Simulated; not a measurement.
# V_F in KF: formation energy and charge states

An F vacancy (V_F) in KF (Fm3̄m), in a supercell of 54 atoms, by HSE06. Zero on the horizontal axis is the valence edge.

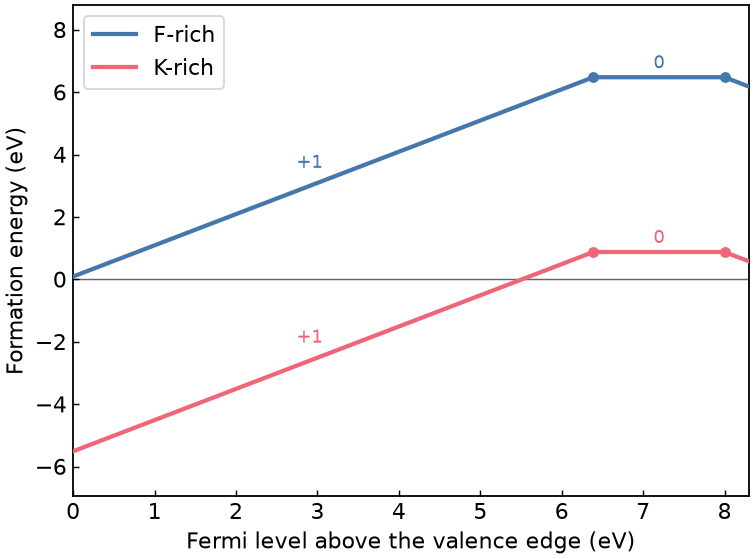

As the Fermi level rises through the gap, the lowest state goes +1 → 0 → −1. The transition levels are ε(+1/0) = 6.39 eV and ε(0/−1) = 8.00 eV above the valence edge. Going from F-rich to K-rich conditions lowers all formation energies by 5.60 eV and leaves the transition levels where they are. Under K-rich conditions the energy falls below zero for some positions of the Fermi level, where the crystal would take up the defect by itself. Compounds other than the host aren't considered in these limits. Charge states from +1 to −1 were run. The corrections for finite cell size reach 0.35 eV. The gap is 8.29 eV in HSE06; for gaps this wide it too falls short as a rule.

Values given without a source come from calculations.

Measured cost of this study's runs, whether or not they are used above, all on 4 threads of Arm Neoverse V1, shared host:

| run | level | formula | atoms | charge | k-mesh | cutoff | wall time |
| --- | --- | --- | --- | --- | --- | --- | --- |
| relaxation of atoms, from a saved state | HSE06 | K27F26 | 53 | -1 | 1×1×1 | 420 eV | 5.2 min |
| relaxation of atoms, from a saved state | HSE06, spin-polarised | K27F26 | 53 | 0 | 1×1×1 | 420 eV | 10 min |
| relaxation of atoms, from a saved state | HSE06 | K27F26 | 53 | +1 | 1×1×1 | 420 eV | 4.6 min |
| SCF, from a saved state | HSE06 | K27F26 | 53 | -1 | 1×1×1 | 420 eV | 6 min |
| SCF and fields at the nuclei, from a saved state | HSE06, spin-polarised | K27F26 | 53 | 0 | 1×1×1 | 420 eV | 11 min |
| SCF, from a saved state | HSE06 | K27F26 | 53 | +1 | 1×1×1 | 420 eV | 4.6 min |
| SCF | HSE06 | KF | 54 | 0 | 1×1×1 | 420 eV | 4.2 min |
| SCF | HSE06 | KF | 2 | 0 | 8×8×8 | 420 eV | 8.2 s |
| place-levels (post-processing) | HSE06 | K27F26 | 53 | 0 | – | – | 0.24 s |

Each time is that of one step. Some steps read the files of earlier runs, which need not all be listed here.
